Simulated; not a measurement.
# GeAsH (quintet): one geometry, many settings

What do other methods and options give for GeAsH (quintet) at this geometry, and how long do they take?

Method: the settings change from run to run; program: unnamed code, Gaussian basis.

25 further runs of the same task are left out: 9 that didn't finish, 16 set aside as unsound or not needed.

## Step 1: What is computed

The geometry is a PBE0/def2-TZVP stationary point (not a proven minimum) of the parent state, kept for this charge and spin. No spin-orbit coupling is included. The filled d shell of Ge, As may be among the frozen orbitals whatever the setting's name suggests; the logs give the count.

3 atoms, charge 0, spin multiplicity 5.

Atoms are counted from 1 here; the program's logs count them from 0.

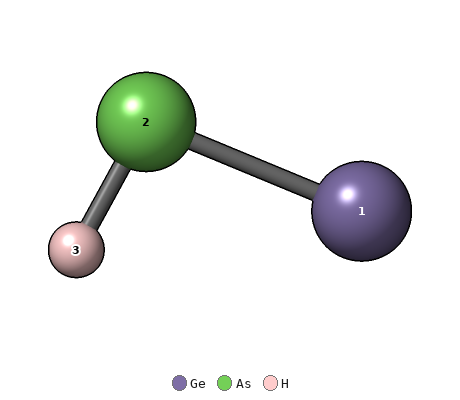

The structure; germanium purple, arsenic green, hydrogen pink; atoms are numbered from 1 in the order of the file.

Geometry (Å):

```xyz
3

Ge    0.0000    0.0162    1.2570
As    0.0000   -0.0357   -1.1999
H     0.0000    1.4852   -1.3949
```

## Step 2: MP2 on UHF/cc-pVDZ

Input file in.yaml:

```yaml
crystal:
  periodic: [false, false, false]
  atoms:
    - {symbol: Ge, position_ang: [0.000000, 0.016167, 1.256970]}
    - {symbol: As, position_ang: [0.000000, -0.035655, -1.199925]}
    - {symbol: H, position_ang: [0.000000, 1.485199, -1.394932]}
basis:
  gaussian: {orbitals: cc-pVDZ}
magnetization: {spin_polarized: true, initial_magnetization: 4}
correlation: {method: mp2, electrons: valence}
```

Launch:

```console
$ dft run in.yaml --threads 1 --pin off --events-out ev --progress --plain --max-ram 2393MiB
```

The log of the run:

```text
Functional definition: HF
  name "HF"
  cite "Fock, Z. Phys. 61, 126 (1930) doi:10.1007/BF01340294"
  parent pbe
  exchange = exact_x
  correlation = 0
702 factors; integrals over basis functions are off by at most 1.3e-3 eV
mean field evaluation 1: about -117280.6573 eV, gradient 7.4e0 eV
mean field evaluation 2: about -117280.6610 eV, gradient 7.4e0 eV
mean field evaluation 4: about -117281.4357 eV, gradient 1.3e0 eV
mean field evaluation 8: about -117281.4993 eV, gradient 9.3e-2 eV
mean field -117281.50018562 eV, -4310.0156355656 hartree, gradient 2.1e-6 eV, S^2 6.030949; 0 other end points of the search recorded, 0 dependent functions left out
18 core orbitals not correlated: weight in the atoms' cores, before any rotation towards them, 1.000 or more for the frozen orbitals, at most 0.000 for the correlated occupied ones
reference -117281.50018562 eV, -4310.0156355656 hartree; 17, 13 occupied and 24, 28 virtual orbitals, 702 factors
second order -4.41877247 eV of doubles, -0.00000000 eV of singles
Total energy: -117285.91895809 eV, -4310.1780224587 hartree
```

Wall time 2.9 s (1 thread of Arm Neoverse N1, shared host).

From the report: ⟨S²⟩ of the determinant 6.031 (pure quintet: 6.00).

## Step 3: CCSDT on ROHF/STO-3G

Input file in.yaml:

```yaml
crystal:
  periodic: [false, false, false]
  atoms:
    - {symbol: Ge, position_ang: [0.000000, 0.016167, 1.256970]}
    - {symbol: As, position_ang: [0.000000, -0.035655, -1.199925]}
    - {symbol: H, position_ang: [0.000000, 1.485199, -1.394932]}
basis:
  gaussian: {orbitals: STO-3G}
magnetization: {spin_polarized: false, initial_magnetization: 4}
correlation: {method: ccsdt, electrons: outside_noble_gas, diis_vectors: 2}
```

The command is unchanged.

The log of the run, cut to the lines that bear on the results:

```text
Functional definition: HF
  name "HF"
  cite "Fock, Z. Phys. 61, 126 (1930) doi:10.1007/BF01340294"
  parent pbe
[...]
446 factors; integrals over basis functions are off by at most 6.4e-8 eV
[...]
mean field -115961.18445974 eV, -4261.4949275814 hartree, gradient 1.5e-6 eV, S^2 6.000000; 1 other end points of the search recorded, 0 dependent functions left out
determinant -115961.18445974 eV, -4261.4949275814 hartree, with singles and doubles -115962.36567114 eV, -4261.5383362999 hartree
determinant -115957.81581414 eV, -4261.3711321392 hartree, with singles and doubles -115958.86672566 eV, -4261.4097524250 hartree
28 core orbitals not correlated, not the lowest: weight in the atoms' cores, before any rotation towards them, 0.975 or more for the frozen orbitals, at most 0.013 for the correlated occupied ones
reference -115961.18445974 eV, -4261.4949275814 hartree; 7, 3 occupied and 2, 6 virtual orbitals, 446 factors
second order -0.70286559 eV of doubles, -0.02619791 eV of singles
cycle   1  -0.98530822 eV  change   -2.6e-1 eV  update   5.6e-2
[...]
cycle  15  -1.18894773 eV  change    1.0e-6 eV  update   1.2e-6
Total energy: -115962.37340747 eV, -4261.5386206047 hartree
```

Wall time 1.8 s (1 thread of Arm Neoverse N1, shared host).

From the report: correlation -1.1889 eV; T1 0.018; largest double amplitude 0.11.

## Step 4: NEVPT2(8,7)/cc-pVDZ

in.yaml: that of step 3 with these lines changed.

```diff
@@ -7,4 +7,5 @@
 basis:
-  gaussian: {orbitals: STO-3G}
+  gaussian: {orbitals: cc-pVDZ}
 magnetization: {spin_polarized: false, initial_magnetization: 4}
-correlation: {method: ccsdt, electrons: outside_noble_gas, diis_vectors: 2}
+correlation: {method: sc_nevpt2, electrons: outside_noble_gas, active_space: {window: {electrons: 8, orbitals: 7}, states: [{multiplicity: 5, weights: [1, 1, 1, 0.5]}], root: 2}}
+accuracy: high
```

Same command.

The log of the run, cut to the lines that bear on the results:

```text
Functional definition: HF
  name "HF"
  cite "Fock, Z. Phys. 61, 126 (1930) doi:10.1007/BF01340294"
  parent pbe
[...]
1173 factors; integrals over basis functions are off by at most 4.5e-9 eV
[...]
mean field -117281.28241594 eV, -4310.0076326775 hartree, gradient 9.6e-8 eV, S^2 6.000000; 2 other end points of the search recorded, 0 dependent functions left out
reference -117281.28241594 eV, -4310.0076326775 hartree; 35, 31 occupied and 24, 28 virtual orbitals, 1173 factors
state -117281.63502837 eV, -4310.0205909453 hartree
state -117278.59883998 eV, -4309.9090130799 hartree
state -117278.56758865 eV, -4309.9078646147 hartree
state -117278.23720190 eV, -4309.8957231253 hartree
state -117281.63502837 eV, -4310.0205909453 hartree; corrected -117285.02937057 eV, -4310.1453307202 hartree
state -117278.59883998 eV, -4309.9090130799 hartree; corrected -117282.08036960 eV, -4310.0369569337 hartree
state -117278.56758865 eV, -4309.9078646147 hartree; corrected -117281.90181197 eV, -4310.0303950615 hartree
state -117278.23720190 eV, -4309.8957231253 hartree; corrected -117281.69551500 eV, -4310.0228137877 hartree
Total energy: -117281.90181197 eV, -4310.0303950615 hartree
```

Run time: 15 s. Hardware: 1 thread of Arm Neoverse N1, shared host.

From the report: 75 determinants; active occupations (of the averaged states) 1.97, 1.65, 1.17, 1.14, 0.92, 0.73, 0.41.

## Step 5: NEVPT2(6,5)/cc-pVDZ

Input file in.yaml:

```yaml
crystal:
  periodic: [false, false, false]
  atoms:
    - {symbol: Ge, position_ang: [0.000000, 0.016167, 1.256970]}
    - {symbol: As, position_ang: [0.000000, -0.035655, -1.199925]}
    - {symbol: H, position_ang: [0.000000, 1.485199, -1.394932]}
basis:
  gaussian: {orbitals: cc-pVDZ}
magnetization: {spin_polarized: false, initial_magnetization: 4}
correlation: {method: sc_nevpt2, electrons: valence, active_space: {window: {electrons: 6, orbitals: 5}}}
```

Same command.

The log of the run, cut to the lines that bear on the results:

```text
Functional definition: HF
  name "HF"
  cite "Fock, Z. Phys. 61, 126 (1930) doi:10.1007/BF01340294"
  parent pbe
[...]
702 factors; integrals over basis functions are off by at most 1.3e-3 eV
[...]
mean field -117281.28230445 eV, -4310.0076285800 hartree, gradient 4.9e-6 eV, S^2 6.000000; 2 other end points of the search recorded, 0 dependent functions left out
reference -117281.28230445 eV, -4310.0076285800 hartree; 35, 31 occupied and 24, 28 virtual orbitals, 702 factors
state -117281.28230445 eV, -4310.0076285800 hartree
state -117281.28230445 eV, -4310.0076285800 hartree; corrected -117285.91026852 eV, -4310.1777031229 hartree
WARN: 1 active orbitals are nearly empty or full. The corrections depend on them more than the energy does, and are more stable in an active space without them
Total energy: -117285.91026852 eV, -4310.1777031229 hartree
```

Wall time 11 s (1 thread of Arm Neoverse N1, shared host).

From the report: 3 determinants; active occupations 2.00, 1.00, 1.00, 1.00, 1.00. The report marks this result as in doubt.

## Step 6: CCSD(T) on ROHF/cc-pVDZ

in.yaml: that of step 5 with these lines changed.

```diff
@@ -9,2 +9,4 @@
 magnetization: {spin_polarized: false, initial_magnetization: 4}
-correlation: {method: sc_nevpt2, electrons: valence, active_space: {window: {electrons: 6, orbitals: 5}}}
+correlation: {method: ccsd_t, electrons: valence}
+accuracy: high
+output: {forces: true}
```

Launched as before.

The log of the run, cut to the lines that bear on the results:

```text
Functional definition: HF
  name "HF"
  cite "Fock, Z. Phys. 61, 126 (1930) doi:10.1007/BF01340294"
  parent pbe
[...]
1173 factors; integrals over basis functions are off by at most 4.5e-9 eV
[...]
mean field -117281.28241594 eV, -4310.0076326775 hartree, gradient 9.6e-8 eV, S^2 6.000000; 5 other end points of the search recorded, 0 dependent functions left out
[...]
determinant -117281.28241594 eV, -4310.0076326775 hartree, with singles and doubles -117286.74191978 eV, -4310.2082657430 hartree
determinant -117278.30016033 eV, -4309.8980368050 hartree, with singles and doubles -117283.84750056 eV, -4310.1018977985 hartree
determinant -117278.01959586 eV, -4309.8877262511 hartree, with singles and doubles -117283.43396888 eV, -4310.0867007895 hartree
determinant -117277.99694709 eV, -4309.8868939239 hartree, with singles and doubles -117283.51248474 eV, -4310.0895861940 hartree
18 core orbitals not correlated: weight in the atoms' cores, before any rotation towards them, 1.000 or more for the frozen orbitals, at most 0.000 for the correlated occupied ones
reference -117281.28241594 eV, -4310.0076326775 hartree; 17, 13 occupied and 24, 28 virtual orbitals, 1173 factors
second order -4.56108932 eV of doubles, -0.12206461 eV of singles
cycle   1  -5.45932708 eV  change    1.8e-4 eV  update   9.7e-4
[...]
cycle  18  -5.45938533 eV  change  -7.1e-10 eV  update   2.9e-9
perturbative correction -0.17632668 eV, -0.0064798860 hartree
[...]
Total energy: -117286.91812795 eV, -4310.2147412737 hartree
Atom 0 at     0.000000     0.016167     1.256970 Å, force     0.000000    -0.012606     1.427553 eV/Å
Atom 1 at     0.000000    -0.035655    -1.199925 Å, force    -0.000000    -0.015465    -1.354946 eV/Å
Atom 2 at     0.000000     1.485199    -1.394932 Å, force     0.000000     0.028071    -0.072607 eV/Å
Dipole moment:     0.000000     0.056031    -0.365584 e Å
```

Run time: 82 s. Hardware: 1 thread of Arm Neoverse N1, shared host; peak memory 0.35 GiB.

From the report: correlation -5.6357 eV; T1 0.015; largest double amplitude 0.07.

## Step 7: The runs in one table

 † marks a result that the program doubts.

```csv
level,correlated,functions,energy (eV),time
MP2 on UHF/cc-pVDZ,valence,59,-117285.9190,2.9 s
CCSDT on ROHF/STO-3G,outside noble gas,37,-115962.3734,1.8 s
"NEVPT2(8,7)/cc-pVDZ (excited root 2 of an average)",outside noble gas,59,-117281.9018,15 s
"NEVPT2(6,5)/cc-pVDZ †",valence,59,-117285.9103,11 s
CCSD(T) on ROHF/cc-pVDZ,valence,59,-117286.9181,82 s
```

## Step 8: Results

```
quantity                          value
    runs                              5
quickest    CCSDT on ROHF/STO-3G, 1.8 s
 slowest  CCSD(T) on ROHF/cc-pVDZ, 82 s
```

**Reading.** Total energies in different bases, with other cores or another treatment of relativity can't be set against each other. CCSD(T) on ROHF/cc-pVDZ took 45 times as long as CCSDT on ROHF/STO-3G; the jobs differ in more than the method.
